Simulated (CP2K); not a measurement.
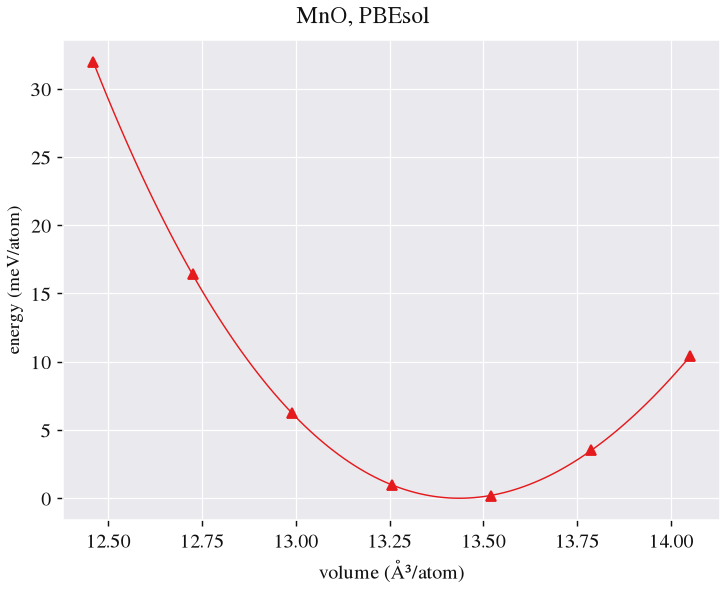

The figure shows the energy against volume for MnO, space group P6_3mc (No. 186).

Structure:
```
Mn O
1.0
     3.37170    0.00000    0.00000
    -1.68585    2.91998    0.00000
     0.00000    0.00000    5.38550
Mn O
2 2
Direct
  0.66667 0.33333 0.51096
  0.33333 0.66667 0.01096
  0.66667 0.33333 0.87547
  0.33333 0.66667 0.37547
```

Computed with CP2K 2026.2: DFT in Gaussian orbitals with a plane-wave density, collinear spins; energies at scaled volumes of the given cell, shape and fractions fixed, counted from the fit's minimum, third-order Birch-Murnaghan fit. Level: PBEsol, collinear spin.

k mesh 9×9×5; occupations Fermi–Dirac; smearing width 0.05 eV; potentials GTH PBE with UZH TZVP basis (short range sets on d metals); density cutoff 8163 eV; program settings ngrids 4, basis sets Mn TZVP-MOLOPT-SR-GTH-q15, basis sets O TZVP-MOLOPT-PBE-GTH-q6, cutoff ry 600 Ry, rel cutoff ry 60 Ry.

From this curve and the settings, what does the calculation give for the pressure at the same points?

The pressure falls from 11.07 GPa at volume 12.46 Å³/atom to −5.13 GPa at 14.05 Å³/atom, and changes sign near 13.44 Å³/atom.

```json
{"volume (Å³/atom)": "12.46", "pressure (GPa)": "11.07"}
{"volume (Å³/atom)": "12.73", "pressure (GPa)": "7.74"}
{"volume (Å³/atom)": "12.99", "pressure (GPa)": "4.62"}
{"volume (Å³/atom)": "13.26", "pressure (GPa)": "1.78"}
{"volume (Å³/atom)": "13.52", "pressure (GPa)": "-0.77"}
{"volume (Å³/atom)": "13.79", "pressure (GPa)": "-3.07"}
{"volume (Å³/atom)": "14.05", "pressure (GPa)": "-5.13"}
```

Note: shape and atomic fractions are frozen while scaling, which makes layered, chain and framework solids too stiff.

Run time: the PBEsol equation of state behind this (4 atoms in its input) took 5.3 min of wall time on 3 threads of Arm Neoverse V1. The host was shared with other jobs.
